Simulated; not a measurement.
**Phonon calculation of RbLuSe2**

RbLuSe2 (4 atoms in the cell), computed with DFT, r2SCAN, PAW with the program's default frozen-core files, scalar-relativistic; harmonic phonons by finite displacements, no spin polarisation.

The structure derives from an entry of the Crystallography Open Database. It belongs to a series of runs on one base structure; here: zone-centre phonons by PAW under 2 GPa. Figures and captions count atoms from 1; the log counts them from 0 in places.

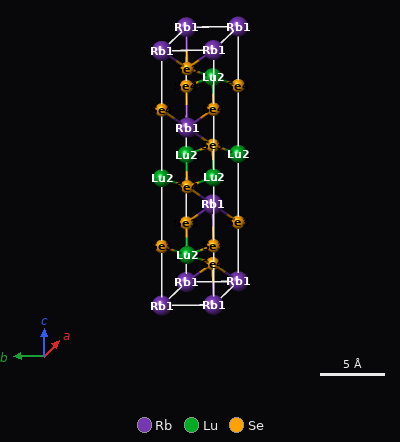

Figure 1. The structure (ball-and-stick view of the cell 3 times as large as that of the calculation, set on its symmetry axes, seen at an oblique angle; atoms are numbered from 1 in the order of the input). An atom can appear more than once, as a periodic image. Near neighbours in the periodic cell (some may lie outside the picture): Rb has 6 Se at 3.35 Å; Lu has 6 Se at 2.81 Å; Se has 3 Lu at 2.81 Å and 3 Rb at 3.35 Å.

## The input
```yaml
crystal:
  lattice:
    - [2.04049318732, 1.17807929098, 7.81553784443]
    - [-2.04049318732, 1.17807929098, 7.81553784443]
    - [0.0, -2.35615858196, 7.81553784443]
  atoms:
    - { symbol: Rb, position: [0.0, 0.0, 0.0] }
    - { symbol: Lu, position: [0.5, 0.5, 0.5] }
    - { symbol: Se, position: [0.231963855712, 0.231963855712, 0.231963855712] }
    - { symbol: Se, position: [0.768036144288, 0.768036144288, 0.768036144288] }
kpoints:
  mp_grid: { grid: [6, 6, 6] }
scf:
  occupations: { method: fixed }
hamiltonian:
  xc: r2scan
  pseudopotentials: { kind: paw }
phonons:
  supercell: [1, 1, 1]
```

Launched with:
```bash
dft run input.yaml --threads 1 --pin off --max-ram 3072MiB --backend cpu --events-out ev --progress --plain --runs-dir out
```

## Output
```
Engine: dft, x86_64-unknown-linux-gnu
Pseudopotentials: kind: paw
Pseudopotential: Rb, paw, valence charge 9, recommended cutoff 500 eV (meta_gga), Rb.paw
Pseudopotential: Lu, paw, valence charge 25, recommended cutoff 500 eV (meta_gga), Lu.paw
Pseudopotential: Se, paw, valence charge 16, recommended cutoff 500 eV (meta_gga), Se.paw
Functional definition: r2SCAN
  parameter k0 = 0.174
  parameter k1 = 0.065
  parameter a1 = 4.9479
  exchange = r2scan_x(k0 = k0, k1 = k1, a1 = a1)
  correlation = r2scan_c
Crystal: 4 atoms, lattice volume = 112.725 Å³
Basis set: ecut = 500 eV, 2897 PW (Γ), exchange–correlation on 360×360×360 points (216 copies of the dense FFT grid, shifted against one another)
Bands: 40, of which v1, the nominal top of the filled ones, is band 33 counted from 1 (32 counted from 0)
Symmetry: 12 space group operations
k-points: 32 of 216
Non-local potential: Rb, projectors of the file, l = 0: 3, l = 1: 2, l = 2: 2
Non-local potential: Lu, projectors of the file, l = 0: 3, l = 1: 2, l = 2: 2, l = 3: 3
Non-local potential: Se, projectors of the file, l = 0: 2, l = 1: 2, l = 2: 3, l = 3: 1
PAW form: soft (Blöchl's): semilocal exchange-correlation on the pseudo side does not see the compensation charge
PAW frozen core: Rb, regenerated for the run's functional (the file was generated under x = pbe(κ = 0.804, μ = 0.2195149727645171), c = pbe(β = 0.06672455060314922))
PAW frozen core: Lu, regenerated for the run's functional (the file was generated under x = pbe(κ = 0.804, μ = 0.2195149727645171), c = pbe(β = 0.06672455060314922))
PAW frozen core: Se, regenerated for the run's functional (the file was generated under x = pbe(κ = 0.804, μ = 0.2195149727645171), c = pbe(β = 0.06672455060314922))
PAW one-centre angular grid: Rb, 302 points (default); XC on 160 Gauss nodes
PAW one-centre angular grid: Lu, 974 points (default); XC on 160 Gauss nodes
PAW one-centre angular grid: Se, 590 points (default); XC on 160 Gauss nodes
Initial density: superposition of atomic densities (neutral atoms: chi_scale 0, normalization atom), corrected by the library's trained network
Initial wavefunctions: pseudopotential atomic-orbital guess
Functional: x = r2scan, c = r2scan; τ floored in thin density (d = 2e-4 eV/Å³)
SCF iter   1: F=—  HF=-28985.765824 eV  |F-HF|=—  |Δ(HF+E_count)|=         —  Δρ=5.73e-3  dr2=3.20e-2  dr2_τ=2.59e-2  ethr=1.77e-3  ⟨swp⟩=5.1  Hψ=4295  notcnv=0  defer=124
preconditioner: auto → Resta (q_TF=auto, 2.495 Å⁻¹)  ε∞=4.8  [insulator: Δε(μ)=2.294 eV  Ē_g=10.779 eV  n_scr=30 (ndim 8)  ℏωp=21.0 eV  f_vac=0.088  ε∞_Penn≈4.8]
SCF iter   2: F=—  HF=-28985.784175 eV  |F-HF|=—  |Δ(HF+E_count)|=   1.84e-2  Δρ=3.68e-3  dr2=1.39e-2  dr2_τ=2.52e-3  ethr=4.85e-5  ⟨swp⟩=3.9  Hψ=3536  notcnv=0  defer=158
SCF iter   3: F=—  HF=-28985.778958 eV  |F-HF|=—  |Δ(HF+E_count)|=   5.22e-3  Δρ=2.04e-3  dr2=4.25e-3  dr2_τ=2.34e-4  ethr=2.11e-5  ⟨swp⟩=3.8  Hψ=2444  notcnv=0  defer=155
SCF iter   4: F=—  HF=-28985.778885 eV  |F-HF|=—  |Δ(HF+E_count)|=   7.38e-5  Δρ=5.89e-4  dr2=3.46e-4  dr2_τ=2.67e-5  ethr=6.44e-6  ⟨swp⟩=2.4  Hψ=2674  notcnv=0  defer=156
SCF iter   5: F=—  HF=-28985.778899 eV  |F-HF|=—  |Δ(HF+E_count)|=   1.44e-5  Δρ=1.96e-4  dr2=2.87e-5  dr2_τ=1.70e-6  ethr=5.25e-7  ⟨swp⟩=2.0  Hψ=2296  notcnv=0  defer=156
SCF iter   6: F=—  HF=-28985.778911 eV  |F-HF|=—  |Δ(HF+E_count)|=   1.18e-5  Δρ=6.04e-5  dr2=5.97e-6  dr2_τ=1.53e-7  ethr=4.35e-8  ⟨swp⟩=2.5  Hψ=2278  notcnv=0  defer=135
SCF iter   7: F=—  HF=-28985.779013 eV  |F-HF|=—  |Δ(HF+E_count)|=   1.02e-4  Δρ=1.12e-5  dr2=1.94e-7  dr2_τ=8.66e-9  ethr=9.04e-9  ⟨swp⟩=2.0  Hψ=2262  notcnv=0  defer=96
SCF iter   8: F=—  HF=-28985.779013 eV  |F-HF|=—  |Δ(HF+E_count)|=   1.35e-7  Δρ=3.34e-6  dr2=2.53e-8  dr2_τ=1.07e-9  ethr=2.94e-10  ⟨swp⟩=2.0  Hψ=2262  notcnv=0  defer=97
SCF iter   9: F=—  HF=-28985.779013 eV  |F-HF|=—  |Δ(HF+E_count)|=   4.29e-9  Δρ=6.48e-7  dr2=7.62e-10  dr2_τ=5.90e-11  ethr=3.84e-11  ⟨swp⟩=2.0  Hψ=2262  notcnv=0  defer=97
SCF iter  10: F=—  HF=-28985.779013 eV  |F-HF|=—  |Δ(HF+E_count)|=  2.29e-10  Δρ=2.26e-7  dr2=1.08e-10  dr2_τ=2.35e-12  ethr=1.16e-12  ⟨swp⟩=2.0  Hψ=2262  notcnv=0  defer=97
SCF iter  11: F=-28985.779013 eV  HF=-28985.779013 eV  |F-HF|=1.82e-11  |Δ(HF+E_count)|=  2.91e-11  Δρ=5.10e-8  dr2=4.26e-12  dr2_τ=6.39e-13  ethr=1.00e-12  ⟨swp⟩=14.2  Hψ=8695  notcnv=0
SCF 1 converged in 11 iterations: F = -28985.779013 eV  dr2 = 4.26e-12
  greatest PAW one-centre occupation: 1.000 electrons in one spin orbital (limit 2), on the Se atom at site 3 (counted from 0), in its partial waves of l = 2
Initial density: handed on by an earlier stage of this run
Initial wavefunctions: those handed on with the density
iter 1 solved again at ethr=1.00e-12 eV; its pass at ethr=3.10e-3 eV (dr2=3.80e-12 eV) is discarded
SCF iter   1: F=—  HF=-28985.779013 eV  |F-HF|=—  |Δ(HF+E_count)|=         —  Δρ=5.10e-8  dr2=4.24e-12  dr2_τ=6.31e-13  ethr=1.00e-12  ⟨swp⟩=2.0  Hψ=4345  notcnv=0
preconditioner: auto → Resta (q_TF=auto, 2.495 Å⁻¹)  ε∞=4.9  [insulator: Δε(μ)=2.231 eV  Ē_g=10.576 eV  n_scr=30 (ndim 8)  ℏωp=21.0 eV  f_vac=0.090  ε∞_Penn≈4.9]
SCF iter   2: F=-28985.779013 eV  HF=-28985.779013 eV  |F-HF|=1.82e-11  |Δ(HF+E_count)|=  7.28e-12  Δρ=7.74e-8  dr2=5.30e-12  dr2_τ=7.68e-13  ethr=1.00e-12  ⟨swp⟩=5.0  Hψ=5565  notcnv=0
SCF 2 converged in 2 iterations: F = -28985.779013 eV  dr2 = 5.30e-12
Symmetry: 2 space group operations
k-points: 68 of 216 (time reversal used)
iter 1 solved again at ethr=5.10e-9 eV; its pass at ethr=3.10e-3 eV (dr2=3.36e-6 eV) is discarded
SCF iter   1: F=—  HF=-28985.779006 eV  |F-HF|=—  |Δ(HF+E_count)|=         —  Δρ=2.47e-5  dr2=1.91e-6  dr2_τ=2.94e-8  ethr=5.10e-9  ⟨swp⟩=4.0  Hψ=11500  notcnv=0  defer=262
preconditioner: auto → Resta (q_TF=auto, 2.495 Å⁻¹)  ε∞=4.9  [insulator: Δε(μ)=2.231 eV  Ē_g=10.577 eV  n_scr=30 (ndim 8)  ℏωp=21.0 eV  f_vac=0.090  ε∞_Penn≈4.9]
SCF iter   2: F=—  HF=-28985.779006 eV  |F-HF|=—  |Δ(HF+E_count)|=   1.64e-8  Δρ=1.17e-5  dr2=4.90e-7  dr2_τ=4.19e-9  ethr=2.89e-9  ⟨swp⟩=2.0  Hψ=3627  notcnv=0  defer=264
SCF iter   3: F=—  HF=-28985.779006 eV  |F-HF|=—  |Δ(HF+E_count)|=   1.02e-7  Δρ=3.47e-6  dr2=2.43e-8  dr2_τ=4.31e-10  ethr=7.42e-10  ⟨swp⟩=2.0  Hψ=3674  notcnv=0  defer=266
SCF iter   4: F=—  HF=-28985.779006 eV  |F-HF|=—  |Δ(HF+E_count)|=   1.88e-9  Δρ=1.84e-6  dr2=5.73e-9  dr2_τ=1.10e-10  ethr=3.68e-11  ⟨swp⟩=2.0  Hψ=4754  notcnv=0  defer=266
SCF iter   5: F=—  HF=-28985.779006 eV  |F-HF|=—  |Δ(HF+E_count)|=  7.71e-10  Δρ=6.57e-7  dr2=6.24e-10  dr2_τ=2.15e-11  ethr=8.69e-12  ⟨swp⟩=2.0  Hψ=4775  notcnv=0  defer=266
SCF iter   6: F=—  HF=-28985.779006 eV  |F-HF|=—  |Δ(HF+E_count)|=  6.40e-10  Δρ=5.67e-7  dr2=2.74e-10  dr2_τ=3.77e-11  ethr=1.00e-12  ⟨swp⟩=3.0  Hψ=5544  notcnv=0  defer=266
SCF iter   7: F=—  HF=-28985.779006 eV  |F-HF|=—  |Δ(HF+E_count)|=  4.51e-10  Δρ=1.47e-7  dr2=2.23e-11  dr2_τ=6.68e-13  ethr=1.00e-12  ⟨swp⟩=3.0  Hψ=5010  notcnv=0  defer=266
SCF iter   8: F=-28985.779006 eV  HF=-28985.779006 eV  |F-HF|=2.18e-11  |Δ(HF+E_count)|=  7.28e-12  Δρ=3.96e-8  dr2=1.43e-12  dr2_τ=1.15e-13  ethr=1.00e-12  ⟨swp⟩=7.4  Hψ=15390  notcnv=0
SCF 3 converged in 8 iterations: F = -28985.779006 eV  dr2 = 1.43e-12
iter 1 solved again at ethr=9.06e-9 eV; its pass at ethr=3.10e-3 eV (dr2=5.98e-6 eV) is discarded
SCF iter   1: F=—  HF=-28985.778991 eV  |F-HF|=—  |Δ(HF+E_count)|=         —  Δρ=5.89e-5  dr2=4.75e-6  dr2_τ=2.21e-7  ethr=9.06e-9  ⟨swp⟩=3.9  Hψ=12911  notcnv=0  defer=334
SCF iter   2: F=—  HF=-28985.778991 eV  |F-HF|=—  |Δ(HF+E_count)|=   4.59e-8  Δρ=3.32e-5  dr2=1.47e-6  dr2_τ=4.24e-8  ethr=7.19e-9  ⟨swp⟩=2.0  Hψ=2959  notcnv=0  defer=333
SCF iter   3: F=—  HF=-28985.778991 eV  |F-HF|=—  |Δ(HF+E_count)|=   4.00e-8  Δρ=6.01e-6  dr2=5.06e-8  dr2_τ=8.53e-10  ethr=2.23e-9  ⟨swp⟩=2.0  Hψ=3791  notcnv=0  defer=333
SCF iter   4: F=—  HF=-28985.778991 eV  |F-HF|=—  |Δ(HF+E_count)|=   2.99e-8  Δρ=2.03e-6  dr2=4.73e-9  dr2_τ=3.59e-10  ethr=7.66e-11  ⟨swp⟩=2.0  Hψ=4532  notcnv=0  defer=333
SCF iter   5: F=—  HF=-28985.778991 eV  |F-HF|=—  |Δ(HF+E_count)|=   2.21e-9  Δρ=1.74e-6  dr2=2.67e-9  dr2_τ=3.60e-10  ethr=7.17e-12  ⟨swp⟩=3.0  Hψ=5284  notcnv=0  defer=333
SCF iter   6: F=—  HF=-28985.778991 eV  |F-HF|=—  |Δ(HF+E_count)|=   3.73e-9  Δρ=4.63e-7  dr2=2.85e-10  dr2_τ=1.03e-11  ethr=4.05e-12  ⟨swp⟩=3.0  Hψ=5284  notcnv=0  defer=333
SCF iter   7: F=—  HF=-28985.778991 eV  |F-HF|=—  |Δ(HF+E_count)|=  4.37e-11  Δρ=1.40e-7  dr2=3.77e-11  dr2_τ=2.64e-12  ethr=1.00e-12  ⟨swp⟩=2.0  Hψ=4808  notcnv=0  defer=333
SCF iter   8: F=-28985.778991 eV  HF=-28985.778991 eV  |F-HF|=0.00e0  |Δ(HF+E_count)|=  1.46e-11  Δρ=6.25e-8  dr2=5.48e-12  dr2_τ=1.73e-13  ethr=1.00e-12  ⟨swp⟩=7.1  Hψ=16272  notcnv=0
SCF 4 converged in 8 iterations: F = -28985.778991 eV  dr2 = 5.48e-12
  greatest PAW one-centre occupation: 1.000 electrons in one spin orbital (limit 2), on the Se atom at site 2 (counted from 0), in its partial waves of l = 2
iter 1 solved again at ethr=7.25e-9 eV; its pass at ethr=3.10e-3 eV (dr2=4.78e-6 eV) is discarded
SCF iter   1: F=—  HF=-28985.778997 eV  |F-HF|=—  |Δ(HF+E_count)|=         —  Δρ=4.36e-5  dr2=3.59e-6  dr2_τ=1.17e-7  ethr=7.25e-9  ⟨swp⟩=3.0  Hψ=12254  notcnv=0  defer=156
preconditioner: auto → Resta (q_TF=auto, 2.495 Å⁻¹)  ε∞=4.9  [insulator: Δε(μ)=2.230 eV  Ē_g=10.577 eV  n_scr=30 (ndim 8)  ℏωp=21.0 eV  f_vac=0.090  ε∞_Penn≈4.9]
SCF iter   2: F=—  HF=-28985.778997 eV  |F-HF|=—  |Δ(HF+E_count)|=   2.03e-8  Δρ=2.44e-5  dr2=1.05e-6  dr2_τ=1.99e-8  ethr=5.43e-9  ⟨swp⟩=2.0  Hψ=2972  notcnv=0  defer=156
SCF iter   3: F=—  HF=-28985.778997 eV  |F-HF|=—  |Δ(HF+E_count)|=   7.20e-8  Δρ=5.09e-6  dr2=3.88e-8  dr2_τ=1.05e-9  ethr=1.60e-9  ⟨swp⟩=2.0  Hψ=3784  notcnv=0  defer=157
SCF iter   4: F=—  HF=-28985.778997 eV  |F-HF|=—  |Δ(HF+E_count)|=   1.89e-8  Δρ=2.22e-6  dr2=6.71e-9  dr2_τ=3.07e-10  ethr=5.87e-11  ⟨swp⟩=2.0  Hψ=4808  notcnv=0  defer=157
SCF iter   5: F=—  HF=-28985.778997 eV  |F-HF|=—  |Δ(HF+E_count)|=   1.74e-9  Δρ=1.61e-6  dr2=2.54e-9  dr2_τ=3.40e-10  ethr=1.02e-11  ⟨swp⟩=3.0  Hψ=5284  notcnv=0  defer=157
SCF iter   6: F=—  HF=-28985.778997 eV  |F-HF|=—  |Δ(HF+E_count)|=   2.81e-9  Δρ=3.96e-7  dr2=2.35e-10  dr2_τ=1.71e-11  ethr=3.85e-12  ⟨swp⟩=3.0  Hψ=5284  notcnv=0  defer=157
SCF iter   7: F=—  HF=-28985.778997 eV  |F-HF|=—  |Δ(HF+E_count)|=  1.46e-11  Δρ=2.33e-7  dr2=7.14e-11  dr2_τ=1.29e-12  ethr=1.00e-12  ⟨swp⟩=2.0  Hψ=4605  notcnv=0  defer=157
SCF iter   8: F=—  HF=-28985.778997 eV  |F-HF|=—  |Δ(HF+E_count)|=  4.37e-11  Δρ=6.30e-8  dr2=6.89e-12  dr2_τ=1.44e-13  ethr=1.00e-12  ⟨swp⟩=1.0  Hψ=2564  notcnv=0  defer=157
SCF iter   9: F=-28985.778997 eV  HF=-28985.778997 eV  |F-HF|=1.09e-11  |Δ(HF+E_count)|=  3.64e-12  Δρ=1.80e-8  dr2=4.08e-13  dr2_τ=1.21e-14  ethr=1.00e-12  ⟨swp⟩=6.8  Hψ=14068  notcnv=0
SCF 5 converged in 9 iterations: F = -28985.778997 eV  dr2 = 4.08e-13
iter 1 solved again at ethr=1.00e-12 eV; its pass at ethr=3.10e-3 eV (dr2=3.90e-10 eV) is discarded
SCF iter   1: F=—  HF=-28985.778996 eV  |F-HF|=—  |Δ(HF+E_count)|=         —  Δρ=1.96e-6  dr2=7.28e-10  dr2_τ=8.94e-10  ethr=1.00e-12  ⟨swp⟩=3.6  Hψ=12663  notcnv=0  defer=154
SCF iter   2: F=—  HF=-28985.778996 eV  |F-HF|=—  |Δ(HF+E_count)|=  8.00e-10  Δρ=1.04e-6  dr2=2.25e-10  dr2_τ=9.61e-12  ethr=1.00e-12  ⟨swp⟩=2.0  Hψ=4223  notcnv=0  defer=154
SCF iter   3: F=—  HF=-28985.778996 eV  |F-HF|=—  |Δ(HF+E_count)|=  2.26e-10  Δρ=3.28e-7  dr2=4.18e-11  dr2_τ=3.98e-12  ethr=1.00e-12  ⟨swp⟩=2.0  Hψ=3042  notcnv=0  defer=154
SCF iter   4: F=-28985.778996 eV  HF=-28985.778996 eV  |F-HF|=1.46e-11  |Δ(HF+E_count)|=  3.64e-11  Δρ=5.70e-8  dr2=2.13e-12  dr2_τ=5.69e-14  ethr=1.00e-12  ⟨swp⟩=6.3  Hψ=16510  notcnv=0
SCF 6 converged in 4 iterations: F = -28985.778996 eV  dr2 = 2.13e-12
SCF converged after 2 iterations
Free energy (F): -28985.779013 eV
Harris-Foulkes:  -28985.779013 eV  (|F-HF|=1.82e-11)
Internal energy: -28985.779013 eV  (E = F + TS)
E sigma→0 (E₀):  -28985.779013 eV
Fermi energy:    8.105336 eV
--- Per-component energies (eV) ---
  E_band       = -924.631529
  E_kinetic    = 854.411055
  E_local      = -15072.053447  (includes V_loc(G=0)·N_el)
  E_nonlocal   = -450.433717
  E_hartree    = 6812.992938
  E_xc         = -540.024150
  E_vxc        = -659.577467  (∫ρ·V_xc dr)
  E_paw        = -13866.587076  (= ΣΔE_a)
  E_vpaw       = 742.837654  (= ΣTr[D̂ρ^β])
  E_aug_tail   = -0.000403  (compensation charges beyond the density's cutoff)
  E_vtau       = 34.198772  (kinetic-family band-sum trace: ∫τ·v_τ [+ j·A + Jᵃ·Aᵃ] dr)
  E_ewald      = -6721.085268
  E_core_change = -2.998945  (= ΣΔE_core)
  E_smearing   = -0.000000  (= −TS)
  E_closure    = -0.000000  (closes the sum)
  Σ components = -28985.779013   (vs F -28985.779013, Δ=0.00e0)
--- Forces (eV/Å), atoms counted from 1 ---
  atom   1  Rb    -0.00000000     0.00000000     0.00000000
  atom   2  Lu    -0.00000000     0.00000000    -0.00000000
  atom   3  Se     0.00000000    -0.00000000     0.00036735
  atom   4  Se     0.00000000     0.00000000    -0.00036735
  max |Σ_I F_I| component: 5.78e-19 eV/Å
--- Band table (eV; the first three rows and the last of 32) ---
  k-point 0: bands = ["-48.9458", "-38.6616", "-38.6616", "-38.6615", "-38.6615", "-38.6552", "-38.6552", "-38.6550", "-38.6550", "-38.6548", "-38.6548", "-19.1261", "-19.0121", "-18.9346", "-18.9346", "-4.5496", "-4.1445", "-2.5187", "-2.5187", "-2.1654", "3.9114", "3.9114", "3.9243", "3.9471", "3.9608", "3.9608", "3.9824", "4.5684", "6.3636", "6.3636", "7.7323", "8.1053", "8.1053", "11.3483", "11.7863", "11.7863", "11.8238", "13.6235", "13.7865", "13.7865"]
  k-point 1: bands = ["-48.9453", "-38.6616", "-38.6615", "-38.6615", "-38.6614", "-38.6552", "-38.6552", "-38.6550", "-38.6549", "-38.6548", "-38.6547", "-19.1144", "-19.0065", "-18.9581", "-18.9396", "-4.4078", "-4.0655", "-2.6247", "-2.5510", "-2.2487", "3.9101", "3.9182", "3.9305", "3.9484", "3.9495", "3.9600", "3.9725", "4.8796", "5.9910", "6.4336", "6.9058", "7.7015", "7.7360", "11.4248", "11.9023", "12.3456", "12.8378", "13.3641", "13.9611", "14.3398"]
  k-point 2: bands = ["-48.9444", "-38.6616", "-38.6615", "-38.6613", "-38.6613", "-38.6552", "-38.6551", "-38.6551", "-38.6548", "-38.6547", "-38.6546", "-19.0911", "-19.0062", "-18.9937", "-18.9496", "-4.1389", "-3.8980", "-2.7731", "-2.6145", "-2.4154", "3.9230", "3.9258", "3.9282", "3.9502", "3.9565", "3.9579", "3.9620", "4.9417", "5.4931", "6.0942", "6.5405", "7.2108", "7.2383", "10.9530", "12.7174", "13.0531", "13.1657", "13.8410", "14.5753", "14.5856"]
  k-point 31: bands = ["-48.9458", "-38.6616", "-38.6616", "-38.6615", "-38.6615", "-38.6552", "-38.6552", "-38.6550", "-38.6550", "-38.6548", "-38.6548", "-19.1282", "-19.0099", "-18.9346", "-18.9346", "-4.7688", "-3.7527", "-2.5188", "-2.5188", "-2.3862", "3.9076", "3.9109", "3.9109", "3.9468", "3.9608", "3.9608", "3.9824", "5.0501", "6.4130", "6.4130", "6.8418", "7.9899", "7.9899", "11.8139", "11.8445", "11.8445", "12.4289", "13.6051", "14.4091", "14.5123"]
--- Phonons: 4 displaced members + reference (amplitude 0.0025 Å, Σ member SCF iterations 29) ---
  symmetry images taken by strict's conditions (phonons.symmetry_images: auto; settled by no image being taken that strict refuses)
  ASR residual: 1.029e-3 → 0.000e0 eV/Å²; symmetrization residual: 3.596e-4 eV/Å²
  largest component of a force at the reference: 3.7e-4 eV/Å
  ASR residual per site (eV/Å²): 2.02e-4 1.03e-3 2.08e-4 2.08e-4
  Γ frequencies (cm⁻¹): 0.00 0.00 0.00 75.49 75.49 122.78 133.22 133.22 137.11 137.11 178.26 182.37
  density of states and harmonic sums: on the 18×18×18 q-mesh, interpolated from the force constants of a 1×1×1 supercell (no non-analytic term)
  largest difference from the sums on the solved wave vectors: F 6.34e-1 eV, S 8.92e-4 and C_V 2.58e-4 eV/K
  zero-point energy: 0.082670 eV/cell   skipped modes (ω ≤ 0): 3   left out of the sums: 4.29e-5 of the cell's modes: C_V's classical limit lies that fraction below 3 k_B per atom; for a crystal, a wire or a layer, F and S can be off by more, and a phonons.interpolated_qmesh denser along its periods is the remedy for the sampling
```

## Results in brief

```json
{"quantity": "outcome", "value": "converged"}
{"quantity": "space group (tolerance 0.01 Å)", "value": "R-3m (166)"}
{"quantity": "electrons treated", "value": "66"}
{"quantity": "free energy", "value": "−28985.7790 eV"}
{"quantity": "Fermi energy", "value": "8.105 eV"}
{"quantity": "gap on the k-point mesh", "value": "2.23 eV"}
{"quantity": "largest force (length of the vector)", "value": "under 0.001 eV/Å"}
{"quantity": "hardware", "value": "1 thread of Intel Xeon (Sapphire Rapids), 64 GiB of memory available, shared host"}
{"quantity": "wall time", "value": "14 min"}
{"quantity": "peak memory", "value": "2.4 GiB"}
```
